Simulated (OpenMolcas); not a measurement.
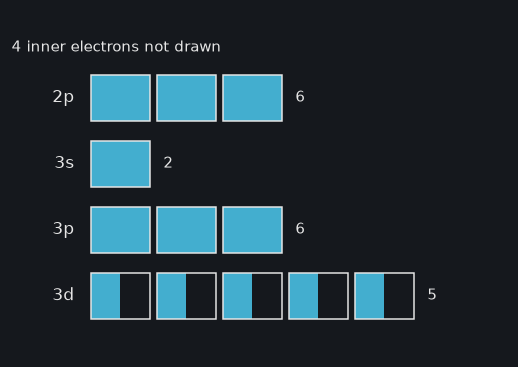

**Figure 1.** The outer shells of the leading configuration of the lowest level: a box for each of the 2l + 1 orbitals, shaded by the share of the shell that is filled, with the electron count at the right.

# Multiconfigurational calculation for Mn²⁺ (part 1 of 2)

Mn²⁺, among 5 point charges of −2.5 e at 1.78 Å, trigonal bipyramid (D3h), axial distortion 0.9, whose field is part of the energies. Computed at this level: state-averaged CASSCF, active space 5 electrons in the shell 3d, basis ANO-RCC-VDZP, DKH2 scalar Hamiltonian, spin-orbit coupling by RASSI with atomic mean-field integrals (OpenMolcas).

### Input file
```
&GATEWAY
Coord
1

Mn 0.0 0.0 0.0
Basis=ANO-RCC-VDZP
Group=NoSym
NoMove
AngMom=0.0 0.0 0.0
AMFI
XField
5 Angstrom 0
1.780000 0.000000 0.000000 -2.500000
-0.890000 1.541525 0.000000 -2.500000
-0.890000 -1.541525 0.000000 -2.500000
0.000000 0.000000 1.602000 -2.500000
0.000000 0.000000 -1.602000 -2.500000
&SEWARD
&RASSCF
FileOrb=start.orb
Symmetry=1
Spin=6
nActEl=5 0 0
Inactive=9
Ras2=5
CIRoot=1 1 1
SDav=1
CIMx=300
Iter=120 100
PrWF=0.3
OrbListing=Nothing
MaxOrb=0
SupSym
1
10 10 11 12 13 14 23 24 25 26 27
>>> COPY $Project.JobIph JOB001
&RASSCF
FileOrb=start.orb
Symmetry=1
Spin=4
nActEl=5 0 0
Inactive=9
Ras2=5
CIRoot=24 24 1
SDav=24
CIMx=300
Iter=120 100
PrWF=0.3
OrbListing=Nothing
MaxOrb=0
SupSym
1
10 10 11 12 13 14 23 24 25 26 27
>>> COPY $Project.JobIph JOB002
&RASSCF
FileOrb=start.orb
Symmetry=1
Spin=2
nActEl=5 0 0
Inactive=9
Ras2=5
CIRoot=75 75 1
SDav=75
CIMx=300
Iter=120 100
PrWF=0.3
OrbListing=Nothing
MaxOrb=0
SupSym
1
10 10 11 12 13 14 23 24 25 26 27
>>> COPY $Project.JobIph JOB003
&RASSI
NrOfJobIphs=3 1 24 75
1
1 2 3 4 5 6 7 8 9 10 11 12 13 14 15 16 17 18 19 20 21 22 23 24
1 2 3 4 5 6 7 8 9 10 11 12 13 14 15 16 17 18 19 20 21 22 23 24 25 26 27
28 29 30 31 32 33 34 35 36 37 38 39 40 41 42 43 44 45 46 47 48 49 50 51
52 53 54 55 56 57 58 59 60 61 62 63 64 65 66 67 68 69 70 71 72 73 74 75
IphNames
JOB001
JOB002
JOB003
EJob
SpinOrbit
DIPRint=1.0
SOCoupling=1000.0
Subsets=2
Property=9
'ANGMOM' 1 'ANGMOM' 2 'ANGMOM' 3 'MLTPL  1' 1 'MLTPL  1' 2 'MLTPL  1' 3
'AMFI' 1 'AMFI' 2 'AMFI' 3
SOProperty=3
'ANGMOM' 1 'ANGMOM' 2 'ANGMOM' 3
```

The file start.orb holds starting orbitals from an earlier step. A driver script formed the levels outside the program, from RASSI's spin-orbit matrix and the active-space energies, averaged over the components of each term or state.

Launched with:
```bash
OMP_NUM_THREADS=1 MOLCAS_MEM=1689 MOLCAS_PROJECT=a pymolcas a.inp > a.log  # once for each step of the input, in one work folder
```

### The program's output (extracts)
```
--- SEWARD ---
Basis set label: MN.ANO-RCC...5S4P2D1F.

      Electronic valence basis set:
      ------------------
      Associated Effective Charge  25.000000 au
      Associated Actual Charge     25.000000 au
      Nuclear Model: Point charge

      Shell  nPrim  nBasis  Cartesian Spherical Contaminant
         s      21       5        X
         p      15       4        X
         d      10       2                 X
         f       6       1                 X
                  Relativistic Douglas-Kroll-Hess integrals:
                    - DKH order of Hamiltonian: 2
                    - DKH order of Properties : 0
                  Atomic mean-field integrals
--- RASSCF ---
Wave function specifications:
      -----------------------------

      Number of closed shell electrons          18
      Number of electrons in active shells       5
      Max number of holes in RAS1 space          0
      Max nr of electrons in RAS3 space          0
      Number of inactive orbitals                9
      Number of active orbitals                  5
      Number of secondary orbitals              20
      Spin quantum number                      2.5
      State symmetry                             1
Orbital specifications:
      -----------------------

      Symmetry species                           1
                                                 a
      Frozen orbitals                            0
      Inactive orbitals                          9
      Active orbitals                            5
      RAS1 orbitals                              0
      RAS2 orbitals                              5
      RAS3 orbitals                              0
      Secondary orbitals                        20
      Deleted orbitals                           0
      Number of basis functions                 34
      Number of CSFs                             1
      Number of root(s) required                 1
      Iter CI   SX   CI       RASSCF       Energy    max ROT     max BLB   max BLB  Level Ln srch  Step   QN
          iter iter root      energy       change     param      element    value   shift minimum  type update
 Nr of preliminary CI iterations:   1
      Total energies have been shifted. Add                -1000.00 au
        1   1    6    1  -164.37854700    0.00E+00   1.35E-01*  12  25 1  1.72E-01*  0.00   0.00    SX    NO
        2   1    7    1  -164.39879799   -2.03E-02*  5.89E-02    7  20 1  9.48E-02*  0.00   0.00    SX    NO
        3   1    6    1  -164.39972682   -9.29E-04* -4.51E-02    9  22 1 -8.82E-02*  0.00   0.00    SX    NO
        4   1    6    1  -164.40098744   -1.26E-03* -4.46E-02    7  20 1  8.08E-02*  0.00   0.00    SX    NO
        5   1    6    1  -164.40120711   -2.20E-04* -2.01E-02    9  22 1 -7.66E-02*  0.00   0.51    LS   YES
        6   1    5    1  -164.40669604   -5.49E-03* -2.21E-03    9  22 1 -5.46E-03*  0.00   1.09    QN   YES
        7   1    4    1  -164.40673741   -4.14E-05*  1.16E-04    7  20 1  3.96E-04*  0.00   0.96    QN   YES
        8   1    4    1  -164.40673750   -9.49E-08* -1.45E-05    7  20 1  2.84E-05   0.00   1.05    QN   YES
        9   1    3    1  -164.40673750   -1.15E-09  -3.06E-06   10  23 1  3.10E-06   0.00   1.14    QN   YES
      Convergence after  9 iterations
       10   1    3    1  -164.40673750   -2.48E-11  -3.06E-06    8  21 1 -4.55E-07   0.00   1.14    QN   YES
      Natural orbitals and occupation numbers for root  1
      sym 1:   1.000000   1.000000   1.000000   1.000000   1.000000
::    RASSCF root number  1 Total energy:  -1164.40673750
--- RASSCF ---
Wave function specifications:
      -----------------------------

      Number of closed shell electrons          18
      Number of electrons in active shells       5
      Max number of holes in RAS1 space          0
      Max nr of electrons in RAS3 space          0
      Number of inactive orbitals                9
      Number of active orbitals                  5
      Number of secondary orbitals              20
      Spin quantum number                      1.5
      State symmetry                             1
Orbital specifications:
      -----------------------

      Symmetry species                           1
                                                 a
      Frozen orbitals                            0
      Inactive orbitals                          9
      Active orbitals                            5
      RAS1 orbitals                              0
      RAS2 orbitals                              5
      RAS3 orbitals                              0
      Secondary orbitals                        20
      Deleted orbitals                           0
      Number of basis functions                 34
      Number of CSFs                            24
      Number of root(s) required                24
      Iter CI   SX   CI       RASSCF       Energy    max ROT     max BLB   max BLB  Level Ln srch  Step   QN
          iter iter root      energy       change     param      element    value   shift minimum  type update
 Nr of preliminary CI iterations:   1
      Total energies have been shifted. Add                -1000.00 au
        1   1    3    0  -164.22582743    0.00E+00   2.25E-02   12  25 1 -2.58E-02*  0.00   0.00    SX    NO
        2   1    6    0  -164.22652754   -7.00E-04* -1.69E-02    7  20 1 -3.59E-02*  0.00   0.00    SX    NO
        3   1    6    0  -164.22661595   -8.84E-05*  1.72E-02    9  22 1  2.94E-02*  0.00   0.00    SX    NO
        4   1    6    0  -164.22664204   -2.61E-05* -1.66E-02    9  22 1 -2.95E-02*  0.00   0.00    SX    NO
        5   1    6    0  -164.22670492   -6.29E-05*  7.86E-03    9  22 1  2.85E-02*  0.00   0.51    LS   YES
        6   1    5    0  -164.22745437   -7.49E-04*  2.53E-04    9  22 1  1.04E-03*  0.00   1.03    QN   YES
        7   1    4    0  -164.22745521   -8.38E-07*  2.80E-06    9  22 1  2.03E-05   0.00   1.01    QN   YES
        8   1    3    0  -164.22745521   -1.54E-10  -3.40E-07    9  22 1  1.16E-06   0.00   1.03    QN   YES
      Convergence after  8 iterations
        9   1    3    0  -164.22745521   -2.50E-12  -3.40E-07    9  22 1  9.63E-08   0.00   1.03    QN   YES
      Natural orbitals and occupation numbers for root  1
      sym 1:   1.013365   0.986635   0.043209   1.952637   1.004154
      Natural orbitals and occupation numbers for root  2
      sym 1:   0.986635   1.952637   0.043209   1.013365   1.004154
      Natural orbitals and occupation numbers for root  3
      sym 1:   1.000000   1.000000   0.135259   1.000000   1.864741
::    RASSCF root number  1 Total energy:  -1164.32207988
::    RASSCF root number  2 Total energy:  -1164.32207988
::    RASSCF root number  3 Total energy:  -1164.31057464
::    RASSCF root number  4 Total energy:  -1164.31057462
::    RASSCF root number  5 Total energy:  -1164.27113068
::    RASSCF root number  6 Total energy:  -1164.27113068
::    RASSCF root number  7 Total energy:  -1164.26674954
::    RASSCF root number  8 Total energy:  -1164.26674954
::    RASSCF root number  9 Total energy:  -1164.26490132
::    RASSCF root number 10 Total energy:  -1164.25299005
::    RASSCF root number 11 Total energy:  -1164.25299005
::    RASSCF root number 12 Total energy:  -1164.24955894
::    RASSCF root number 13 Total energy:  -1164.24955894
::    RASSCF root number 14 Total energy:  -1164.24662063
::    RASSCF root number 15 Total energy:  -1164.22917678
::    RASSCF root number 16 Total energy:  -1164.20192555
::    RASSCF root number 17 Total energy:  -1164.20192555
::    RASSCF root number 18 Total energy:  -1164.17849352
::    RASSCF root number 19 Total energy:  -1164.17348075
::    RASSCF root number 20 Total energy:  -1164.17348075
::    RASSCF root number 21 Total energy:  -1164.13137923
::    RASSCF root number 22 Total energy:  -1164.13137922
::    RASSCF root number 23 Total energy:  -1164.08999715
::    RASSCF root number 24 Total energy:  -1164.08999714
--- RASSCF ---
Wave function specifications:
      -----------------------------

      Number of closed shell electrons          18
      Number of electrons in active shells       5
      Max number of holes in RAS1 space          0
      Max nr of electrons in RAS3 space          0
      Number of inactive orbitals                9
      Number of active orbitals                  5
      Number of secondary orbitals              20
      Spin quantum number                      0.5
      State symmetry                             1
Orbital specifications:
      -----------------------

      Symmetry species                           1
                                                 a
      Frozen orbitals                            0
      Inactive orbitals                          9
      Active orbitals                            5
      RAS1 orbitals                              0
      RAS2 orbitals                              5
      RAS3 orbitals                              0
      Secondary orbitals                        20
      Deleted orbitals                           0
      Number of basis functions                 34
      Number of CSFs                            75
      Number of root(s) required                75
      Iter CI   SX   CI       RASSCF       Energy    max ROT     max BLB   max BLB  Level Ln srch  Step   QN
          iter iter root      energy       change     param      element    value   shift minimum  type update
 Nr of preliminary CI iterations:   1
      Total energies have been shifted. Add                -1000.00 au
        1   1    4    0  -164.12085228    0.00E+00  -1.22E-02   12  25 1 -1.54E-02*  0.00   0.00    SX    NO
        2   1    6    0  -164.12109387   -2.42E-04* -8.03E-03    7  20 1 -2.12E-02*  0.00   0.00    SX    NO
        3   1    6    0  -164.12111406   -2.02E-05*  8.24E-03    9  22 1  1.77E-02*  0.00   0.00    SX    NO
        4   1    6    0  -164.12111919   -5.13E-06* -8.05E-03    9  22 1 -1.79E-02*  0.00   0.00    SX    NO
        5   1    6    0  -164.12113228   -1.31E-05* -3.90E-03    9  22 1  1.76E-02*  0.00   0.51    LS   YES
        6   1    4    0  -164.12142199   -2.90E-04*  8.05E-05    9  22 1  3.81E-04*  0.00   1.02    QN   YES
        7   1    3    0  -164.12142212   -1.27E-07*  1.70E-06    9  22 1  3.06E-06   0.00   1.01    QN   YES
        8   1    2    0  -164.12142212   -1.32E-11   1.65E-07    7  17 1  4.34E-07   0.00   1.12    QN   YES
      Convergence after  8 iterations
        9   1    2    0  -164.12142212   -2.27E-13   1.65E-07    7  17 1  4.22E-08   0.00   1.12    QN   YES
      Natural orbitals and occupation numbers for root  1
      sym 1:   1.480992   1.480992   0.038016   0.999999   1.000001
      Natural orbitals and occupation numbers for root  2
      sym 1:   1.480992   1.480992   0.038016   0.999999   1.000001
      Natural orbitals and occupation numbers for root  3
      sym 1:   0.535764   1.583323   0.082267   1.583323   1.215323
::    RASSCF root number  1 Total energy:  -1164.26279142
::    RASSCF root number  2 Total energy:  -1164.26279142
::    RASSCF root number  3 Total energy:  -1164.25313286
::    RASSCF root number  4 Total energy:  -1164.25313285
::    RASSCF root number  5 Total energy:  -1164.24935280
::    RASSCF root number  6 Total energy:  -1164.24935280
::    RASSCF root number  7 Total energy:  -1164.24832611
::    RASSCF root number  8 Total energy:  -1164.24832611
::    RASSCF root number  9 Total energy:  -1164.24214467
::    RASSCF root number 10 Total energy:  -1164.24214467
::    RASSCF root number 11 Total energy:  -1164.24057958
::    RASSCF root number 12 Total energy:  -1164.24057958
::    RASSCF root number 13 Total energy:  -1164.23007049
::    RASSCF root number 14 Total energy:  -1164.22694762
::    RASSCF root number 15 Total energy:  -1164.22694762
::    RASSCF root number 16 Total energy:  -1164.22605443
::    RASSCF root number 17 Total energy:  -1164.20907735
::    RASSCF root number 18 Total energy:  -1164.20907735
::    RASSCF root number 19 Total energy:  -1164.19391426
::    RASSCF root number 20 Total energy:  -1164.19312471
::    RASSCF root number 21 Total energy:  -1164.19312471
::    RASSCF root number 22 Total energy:  -1164.19227715
::    RASSCF root number 23 Total energy:  -1164.19227715
::    RASSCF root number 24 Total energy:  -1164.18622305
::    RASSCF root number 25 Total energy:  -1164.18622305
::    RASSCF root number 26 Total energy:  -1164.18291585
::    RASSCF root number 27 Total energy:  -1164.18291585
::    RASSCF root number 28 Total energy:  -1164.17485755
::    RASSCF root number 29 Total energy:  -1164.17485755
::    RASSCF root number 30 Total energy:  -1164.16876911
```

(Continued in part 2.) Outcome of the run: converged.

Run time: the OpenMolcas run behind this needed 21 s of wall time on one thread (processor not recorded).
